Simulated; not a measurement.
# What a change does: single-point calculation on Au

System: Au (2 atoms in the cell).
Method of run A: DFT PBE, scalar-relativistic, plane waves, PAW, no spin polarisation.

The structure derives from a Materials Project entry. Text and figures count atoms from 1; the logs count them from 0 in places.

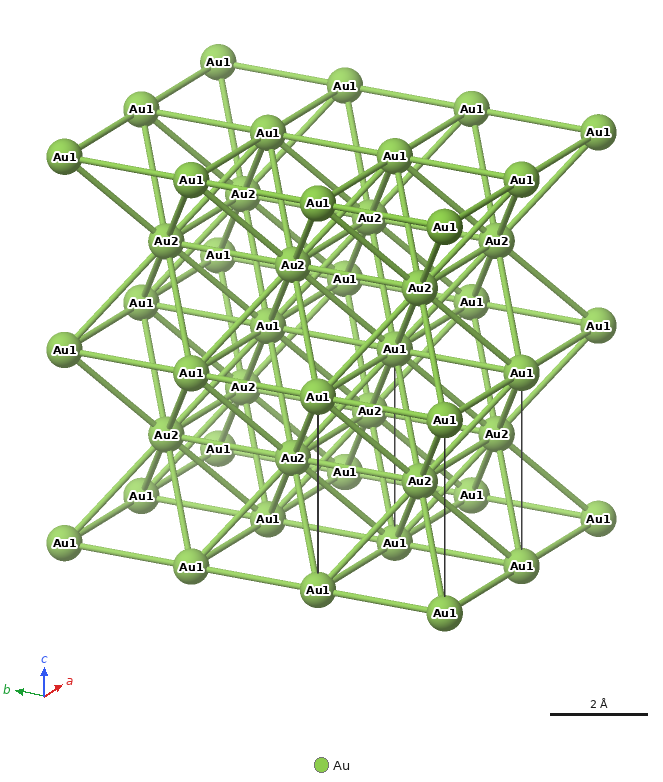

**Figure 1.** The structure as given in the input (ball-and-stick view of the reduced cell, repeated 2 × 3 × 2, seen at an oblique angle; atoms are numbered from 1 in the order of the input).

**Input, run A**
```yaml
crystal:
  lattice:
    - [4.4020032402, 0.0, 0.0046213865]
    - [0.0, 4.4020056661, 0.0]
    - [-2.1989634849, 0.0, 1.864802774]
  atoms:
    - { symbol: Au, position: [0.0, 0.0, 0.0] }
    - { symbol: Au, position: [0.5, 0.5, 0.0] }
basis:
  ecutwfc: 420
kpoints:
  mp_grid: { grid: [8, 8, 18] }
hamiltonian:
  xc: pbe
scf:
  occupations: { method: gaussian, width: 0.1 }
output:
  forces: true
  stress: true
  eigenvalues: true
```

Command:
```bash
dft run input.yaml --threads 4 --pin off --max-ram 8192MiB --backend cpu --events-out ev --progress --plain --runs-dir out
```

Hardware: 4 threads of Intel Xeon @ 2.50GHz (Skylake/Cascade Lake), 192 GiB of memory available, shared host.

**Output, shortened to warnings, some set-up lines, iterations and results (run A)**
```
Basis set: ecut = 420 eV, 711 PW (Γ), exchange–correlation on 60×60×40 points (8 copies of the dense FFT grid, shifted against one another)
Symmetry: 8 space group operations
k-points: 370 of 1152
Initial density: superposition of atomic densities (neutral atoms: chi_scale 0, normalization atom), corrected by the library's trained network
[...]
SCF iter   1: F=—  HF=-26298.632269 eV  |F-HF|=—  |Δ(HF+E_count)|=         —  Δρ=1.67e-3  dr2=1.83e-4  ethr=1.77e-3  ⟨swp⟩=4.7  Hψ=31674  notcnv=0
SCF iter   2: F=—  HF=-26298.633587 eV  |F-HF|=—  |Δ(HF+E_count)|=   1.32e-3  Δρ=9.38e-4  dr2=6.51e-5  ethr=4.81e-7  ⟨swp⟩=2.6  Hψ=19185  notcnv=0
SCF iter   3: F=—  HF=-26298.633736 eV  |F-HF|=—  |Δ(HF+E_count)|=   1.49e-4  Δρ=7.14e-5  dr2=8.31e-7  ethr=1.71e-7  ⟨swp⟩=2.0  Hψ=12542  notcnv=0
SCF iter   4: F=—  HF=-26298.633737 eV  |F-HF|=—  |Δ(HF+E_count)|=   5.35e-7  Δρ=2.15e-5  dr2=1.07e-7  ethr=2.19e-9  ⟨swp⟩=2.4  Hψ=12292  notcnv=0
SCF iter   5: F=-26298.633737 eV  HF=-26298.633737 eV  |F-HF|=2.30e-9  |Δ(HF+E_count)|=   5.27e-8  Δρ=5.24e-6  dr2=5.54e-9  ethr=2.83e-10  ⟨swp⟩=2.6  Hψ=12311  notcnv=0
SCF iter   6: F=-26298.633737 eV  HF=-26298.633737 eV  |F-HF|=4.00e-11  |Δ(HF+E_count)|=   2.62e-9  Δρ=1.17e-6  dr2=4.08e-10  ethr=1.46e-11  ⟨swp⟩=1.5  Hψ=26868  notcnv=0
SCF 1 converged in 6 iterations: F = -26298.633737 eV  dr2 = 4.08e-10
SCF converged after 6 iterations
Free energy (F): -26298.633737 eV
Harris-Foulkes:  -26298.633737 eV  (|F-HF|=4.00e-11)
Internal energy: -26298.630713 eV  (E = F + TS)
E sigma→0 (E₀):  -26298.632225 eV
Entropy (-TS):   -0.003024 eV (-1.512 meV/atom)
Fermi energy:    19.061240 eV
--- Per-component energies (eV) ---
  E_band       = -465.239089
  E_kinetic    = 1208.130665
  E_local      = -3586.288893  (includes V_loc(G=0)·N_el)
  E_nonlocal   = 148.678737
  E_hartree    = 1518.444456
  E_xc         = -455.258714
  E_vxc        = -549.423378  (∫ρ·V_xc dr)
  E_paw        = -19413.490681  (= ΣΔE_a)
  E_vpaw       = -723.227019  (= ΣTr[D̂ρ^β])
  E_aug_tail   = 0.002926  (compensation charges beyond the density's cutoff)
  E_ewald      = -5718.849208
  E_smearing   = -0.003024  (= −TS)
  E_closure    = 0.000000  (closes the sum)
  Σ components = -26298.633737   (vs F -26298.633737, Δ=0.00e0)
--- Forces (eV/Å), atoms counted from 1 ---
  atom   1  Au     0.00000000    -0.00000000     0.00000000
  atom   2  Au    -0.00000000    -0.00000000     0.00000000
  max |Σ_I F_I| component: 2.52e-29 eV/Å
--- Stress (GPa, compression-positive) ---
       -1.046822       0.000000       0.013941
        0.000000      -0.467861       0.000000
        0.013941       0.000000      -0.016976
  P = ⅓ Tr σ = -0.5106 GPa (-5.106 kbar)
```

Run B used a changed input.

**The two runs side by side**

| quantity | run A | run B |
| --- | --- | --- |
| outcome | converged | converged |
| free energy per atom (eV) | −13149.3169 | −13149.9582 |
| energy per atom, smearing taken to zero (eV) | −13149.3161 | −13149.9575 |
| gap on the mesh (eV) | 0.00 | 0.00 |
| pressure (GPa) | −0.51 | −5.77 |
| largest force (eV/Å) | 0.000 | 0.000 |
| SCF iterations | 6 | 6 |
| irreducible k-points | 370 | 370 |
| plane waves at Γ | 711 | 711 |
| wall time (shared host) | 6.2 s | 5.2 s |

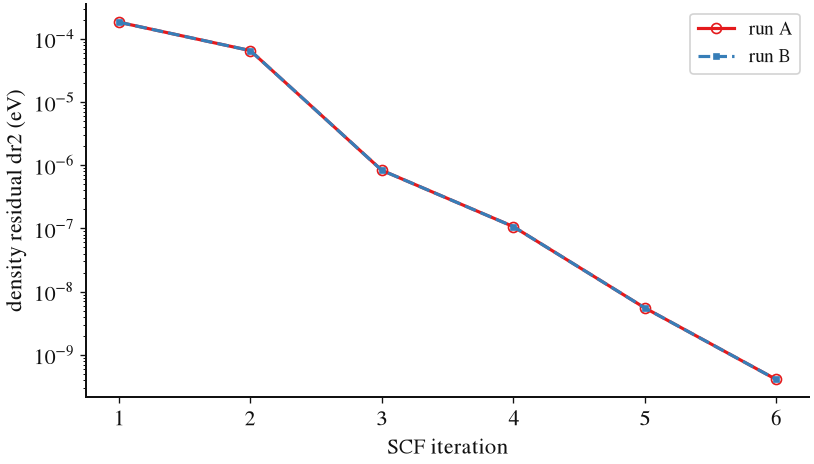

**Figure 2.** Convergence of the two runs: density residual dr2 against the SCF iteration. Run A takes 6 iterations in all, and run B takes 6.

Which change of the input explains these differences?

The change (lines with − go, lines with + come):
```diff
+  dispersion: d4
```

The total energies belong to different models, so their difference says nothing on which is more stable or more accurate. The pressure goes from −0.51 to −5.77 GPa. The dispersion correction adds attraction between all atoms, which pulls the cell inwards and lowers the pressure. The number of SCF iterations is the same.

**Output, shortened to warnings, some set-up lines, iterations and results (run B)**
```
Basis set: ecut = 420 eV, 711 PW (Γ), exchange–correlation on 60×60×40 points (8 copies of the dense FFT grid, shifted against one another)
Symmetry: 8 space group operations
k-points: 370 of 1152
Initial density: superposition of atomic densities (neutral atoms: chi_scale 0, normalization atom), corrected by the library's trained network
[...]
SCF iter   1: F=—  HF=-26299.914950 eV  |F-HF|=—  |Δ(HF+E_count)|=         —  Δρ=1.67e-3  dr2=1.83e-4  ethr=1.77e-3  ⟨swp⟩=4.7  Hψ=31674  notcnv=0
SCF iter   2: F=—  HF=-26299.916268 eV  |F-HF|=—  |Δ(HF+E_count)|=   1.32e-3  Δρ=9.38e-4  dr2=6.51e-5  ethr=4.81e-7  ⟨swp⟩=2.6  Hψ=19185  notcnv=0
SCF iter   3: F=—  HF=-26299.916417 eV  |F-HF|=—  |Δ(HF+E_count)|=   1.49e-4  Δρ=7.14e-5  dr2=8.31e-7  ethr=1.71e-7  ⟨swp⟩=2.0  Hψ=12542  notcnv=0
SCF iter   4: F=—  HF=-26299.916418 eV  |F-HF|=—  |Δ(HF+E_count)|=   5.35e-7  Δρ=2.15e-5  dr2=1.07e-7  ethr=2.19e-9  ⟨swp⟩=2.4  Hψ=12292  notcnv=0
SCF iter   5: F=-26299.916418 eV  HF=-26299.916418 eV  |F-HF|=2.29e-9  |Δ(HF+E_count)|=   5.27e-8  Δρ=5.24e-6  dr2=5.54e-9  ethr=2.83e-10  ⟨swp⟩=2.6  Hψ=12311  notcnv=0
SCF iter   6: F=-26299.916418 eV  HF=-26299.916418 eV  |F-HF|=4.00e-11  |Δ(HF+E_count)|=   2.62e-9  Δρ=1.17e-6  dr2=4.08e-10  ethr=1.46e-11  ⟨swp⟩=1.5  Hψ=26868  notcnv=0
SCF 1 converged in 6 iterations: F = -26299.916418 eV  dr2 = 4.08e-10
SCF converged after 6 iterations
Free energy (F): -26299.916418 eV
Harris-Foulkes:  -26299.916418 eV  (|F-HF|=4.00e-11)
Internal energy: -26299.913394 eV  (E = F + TS)
E sigma→0 (E₀):  -26299.914906 eV
Entropy (-TS):   -0.003024 eV (-1.512 meV/atom)
Fermi energy:    19.061240 eV
--- Per-component energies (eV) ---
  E_band       = -465.239089
  E_kinetic    = 1208.130665
  E_local      = -3586.288893  (includes V_loc(G=0)·N_el)
  E_nonlocal   = 148.678737
  E_hartree    = 1518.444456
  E_xc         = -455.258714
  E_vxc        = -549.423378  (∫ρ·V_xc dr)
  E_paw        = -19413.490681  (= ΣΔE_a)
  E_vpaw       = -723.227019  (= ΣTr[D̂ρ^β])
  E_aug_tail   = 0.002926  (compensation charges beyond the density's cutoff)
  E_ewald      = -5718.849208
  E_disp       = -1.282681  (pairwise vdW)
  E_smearing   = -0.003024  (= −TS)
  E_closure    = -0.000000  (closes the sum)
  Σ components = -26299.916418   (vs F -26299.916418, Δ=0.00e0)
--- Forces (eV/Å), atoms counted from 1 ---
  atom   1  Au     0.00000000     0.00000000    -0.00000000
  atom   2  Au     0.00000000    -0.00000000    -0.00000000
  max |Σ_I F_I| component: 3.16e-30 eV/Å
--- Stress (GPa, compression-positive) ---
       -6.327993       0.000000       0.015687
        0.000000      -5.749029      -0.000000
        0.015687      -0.000000      -5.228603
  P = ⅓ Tr σ = -5.7685 GPa (-57.685 kbar)
```

For both runs: Spin–orbit coupling is left out, which matters for Au. For run B: The cell is under a tension of 5.8 GPa at this level, so it is not at its equilibrium volume.
